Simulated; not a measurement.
## Single-point calculation, with input and output: ZnSi$_{6}$ (charge −1)

ZnSi$_{6}$, charge −1, multiplicity 2, computed with UKS PBE0-D4/def2-SVP.

The geometry comes from this level: PBE-D4/def2-SVPD.

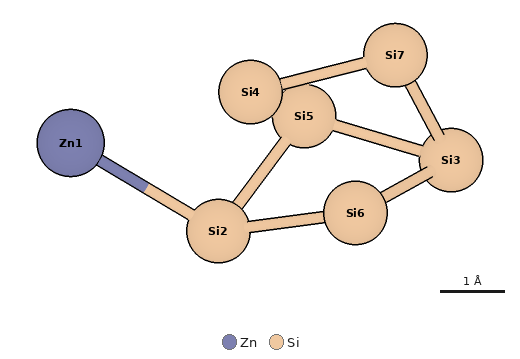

**Figure 1.** The structure as given in the input (ball-and-stick view, seen at a tilt; atoms are numbered from 1 in the order of the input). Sticks mark near contacts.

Key numbers:

- outcome: converged
- total energy: −95638.5259 eV
- mean-field energy: −95637.9398 eV
- dispersion energy: −0.5861 eV
- ⟨S²⟩: 0.765
- SCF solution under orbital rotations: stable
- HOMO (either spin): −1.02 eV
- LUMO (either spin): 0.70 eV
- hardware: 4 threads of Arm Neoverse V1, 23 GiB of memory available, shared host
- wall time: 15 s (CPU time 56 s)
- peak memory: 0.62 GiB

The input:
```yaml
crystal:
  periodic: [false, false, false]
  atoms:
    - {symbol: Zn, position_ang: [-2.729022, -1.885934, -1.040084]}
    - {symbol: Si, position_ang: [0.008374, -1.510597, -1.026078]}
    - {symbol: Si, position_ang: [2.252935, 1.486663, -0.088008]}
    - {symbol: Si, position_ang: [-1.208706, -0.125360, 0.961390]}
    - {symbol: Si, position_ang: [0.096883, 0.887547, -0.989357]}
    - {symbol: Si, position_ang: [1.299793, -0.546941, 0.764602]}
    - {symbol: Si, position_ang: [0.279733, 1.694622, 1.417545]}
basis:
  gaussian: {orbitals: def2-SVP, initial_orbitals: start.molden}
total_charge: -1
magnetization: {spin_polarized: true, initial_magnetization: 1}
hamiltonian: {xc: pbe0, dispersion: d4}
output: {orbitals: {seedname: orbitals}}
```

Run as:
```bash
dft run in.yaml --threads 4 --pin off --events-out ev --progress --plain --max-ram 4787MiB
```

Output:
```
Functional definition: PBE0
  name "PBE0"
  cite "Adamo & Barone, J. Chem. Phys. 110, 6158 (1999) doi:10.1063/1.478522"
  cite "Perdew, Burke & Ernzerhof, Phys. Rev. Lett. 77, 3865 (1996) doi:10.1103/PhysRevLett.77.3865"
  parent pbe
  parameter a = 0.25
  parameter kappa = 0.804
  parameter beta = 0.06672455060314922
  exchange = (1 - a)*pbe_x(kappa = kappa, mu = beta*pi^2/3) + a*exact_x
  correlation = pbe_c(beta = beta)
1292 factors; integrals over basis functions are off by at most 1.0e-3 eV
mean field evaluation 1: about -95637.6903 eV, gradient 6.7e0 eV
mean field evaluation 2: about -95637.9177 eV, gradient 2.6e-1 eV
mean field evaluation 4: about -95637.9398 eV, gradient 5.1e-3 eV
mean field evaluation 8: about -95637.4538 eV, gradient 1.1e1 eV
mean field evaluation 16: about -95637.9397 eV, gradient 5.3e-2 eV
mean field evaluation 32: about -95637.9398 eV, gradient 5.1e-5 eV
mean field -95637.93977490 eV, -3514.6294610036 hartree, gradient 3.1e-5 eV, S^2 0.765264; 5 other end points of the search recorded, 0 dependent functions left out
reference -95637.93980608 eV, -3514.6294621494 hartree; 58, 57 occupied and 81, 82 virtual orbitals, 1292 factors
Total energy: -95638.52586639 eV, -3514.6509994687 hartree
```

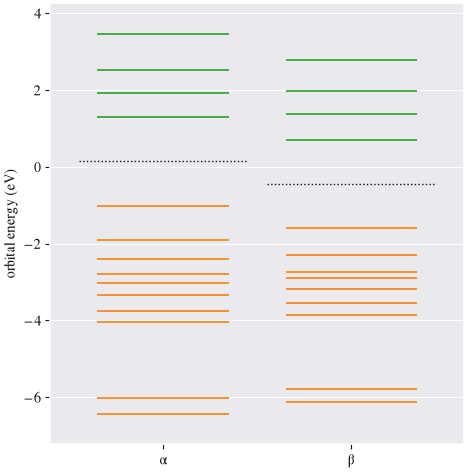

**Figure 2.** Orbital energies near the frontier for α and β spins; the dotted line parts filled from empty levels, and levels within 0.02 eV of each other stand side by side. α: highest filled −1.02 eV, lowest empty 1.30 eV, 2.32 eV apart; β: highest filled −1.58 eV, lowest empty 0.70 eV, 2.28 eV apart.
